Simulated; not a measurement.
Consider CoCu2GeS4, space group I-42m.

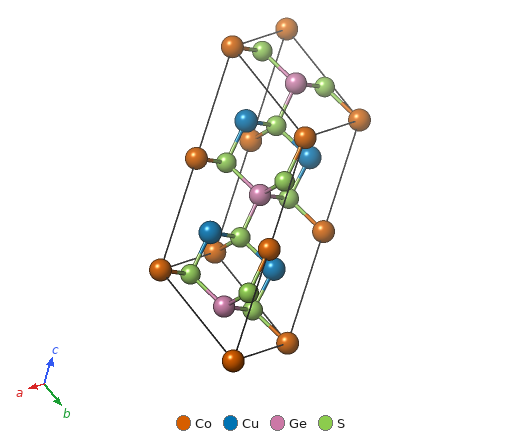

The structure (cobalt orange, copper blue, germanium pink, sulfur green). Bonds to atoms that aren't drawn are left out. Some periodic images of atoms are drawn too.

```xyz
16
Lattice="-2.6479 2.6479 5.2355 2.6479 -2.6479 5.2355 5.2957 5.2957 -10.4709" Properties=species:S:1:pos:R:3 pbc="T T T"
Co    0.0000    0.0000    0.0000
Co    2.6479    2.6479   -5.2355
Cu    0.0000    2.6479    2.6177
Cu    2.6479    5.2957   -2.6177
Cu    2.6479    0.0000    2.6177
Cu    5.2957    2.6479   -2.6177
Ge    0.0000    0.0000    5.2355
Ge    2.6479    2.6479    0.0000
S     1.3504    1.3504    1.3822
S     3.9983    3.9983   -3.8533
S    -1.2974    1.2974    3.8533
S     1.3504    3.9453   -1.3822
S     1.2974    1.2974    6.6176
S     3.9453    3.9453    1.3822
S     1.2974   -1.2974    3.8533
S     3.9453    1.3504   -1.3822
```

Computed with an electronic-structure code: PBEsol; plane-wave spin-polarised DFT, collinear, default PAW files, self-consistent single point. Settings: cutoff 420 eV, 6×6×3 k-mesh, Fermi-Dirac occupations, smearing width 0.1 eV, search for lower states off, initial order antiferro q=(0,0,1/2) +-+-+-, supercell matrix ([1, 0, 0], [0, 1, 0], [0, 0, 2]), start orbitals atoms, PAW set soft 2, starting moments on Co and Cu, summing to 0 μB. Functional: PBEsol. The cell is a database entry; whether it is the phase that this substance takes at low temperature was not checked, so the results belong to this structure alone. The program's own search for lower states was off in the run that this rests on.

Question: What does the calculation give for the site moment?

Opposed moments of equal size cancel, so the cell has no net moment. Symmetry leaves 5 kinds of site among the 16 atoms, and equivalent atoms carry values of equal size. Of the site moment by atom, the largest in size is 2.06 μB, on Co1.

Site moment by atom:

```
atom  site moment (μB)
 Co1              2.06
 Co2             -2.06
 Cu3              0.00
 Cu4              0.00
 Cu5              0.00
 Cu6              0.00
 Ge7              0.00
 Ge8              0.00
  S9              0.06
 S10             -0.06
 S11              0.04
 S12             -0.04
 S13             -0.06
 S14              0.06
 S15              0.04
 S16             -0.04
```

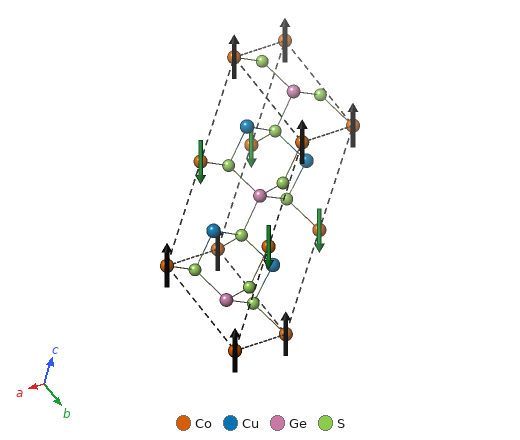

Site moment as arrows, the longest 2.06 μB. Up and down stand for the sign. Arrows give size and sign along the axis of quantisation, drawn up and down the page. The two directions have two colours.

Run time: 66 s on 4 threads of Arm Neoverse V2, shared host (SCF, PBEsol, spin-polarised, CoCu2GeS4, 16 atoms, k-mesh 6×6×3, cutoff 420 eV).

[Logs and program files are shortened in this print: banners, set-up blocks, solver, clock and traceback lines can be left out without a mark of their own.]

[Logs are printed without paths, hosts, clocks, repeated set-up lines and the standing remarks that a program may print on its own settings, such as how far it seeks lower states.]

[Hosts, paths, dates, database ids (printed as entryN), source tags and the programs' standing remarks are cut or masked in the printed files.]

[Where a cell is said to come from a database of computed structures, the database is the Materials Project.]
